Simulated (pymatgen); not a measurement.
# Ti₃Al₅: X-ray and neutron lines compared

Ti₃Al₅ in the orthorhombic space group Pmmm, with a = 3.901 Å, b = 4.014 Å and c = 8.083 Å (computed by DFT). The two patterns below are simulations from the same structure, for Cu Kα radiation (1.5418 Å) and neutrons of 1 Å (without magnetic scattering). The axis Q = 4π sin θ/λ doesn’t depend on the wavelength, so lines of the same planes stand at the same place.

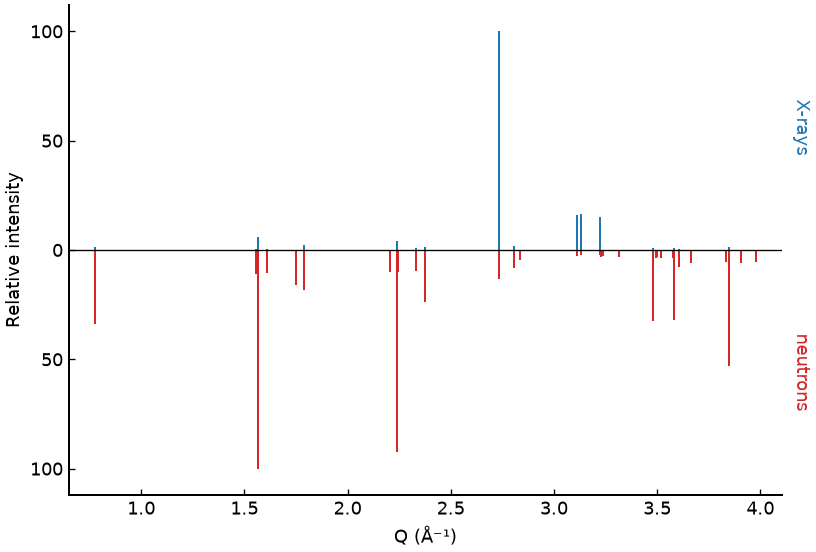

In the range that both cover, (112) (d = 2.300 Å) is the strongest line with X-rays and (010) (d = 4.014 Å) with neutrons. (010) goes from 6 % with X-rays to 100 % with neutrons. (112) goes from 100 % with X-rays to 13 % with neutrons. X-rays scatter from electrons, so Ti with 22 of them outweighs Al with 13, and the atoms' scattering falls off towards high Q. Neutrons scatter from nuclei, without such a fall-off, and with scattering lengths that have nothing to do with the number of electrons: −3.4 fm for Ti and 3.4 fm for Al. The negative sign of Ti means a phase opposite to that of the other nuclei. The X-ray pattern was computed with the atoms at rest, the neutron pattern with B factors of 1.4 to 1.8 Å². Both patterns are scaled to their strongest line in the range shown; lines under about 0.5 % are missing. The structure is taken as given: this run doesn't tell whether it is the form that the compound takes at room conditions.

What the underlying runs cost (pymatgen, Ti3Al5), all on 1 thread of Arm Neoverse V1, shared host:

| run | wall time |
| --- | --- |
| X-ray powder pattern | 1.5 s |
| neutron powder pattern | 1.4 s |
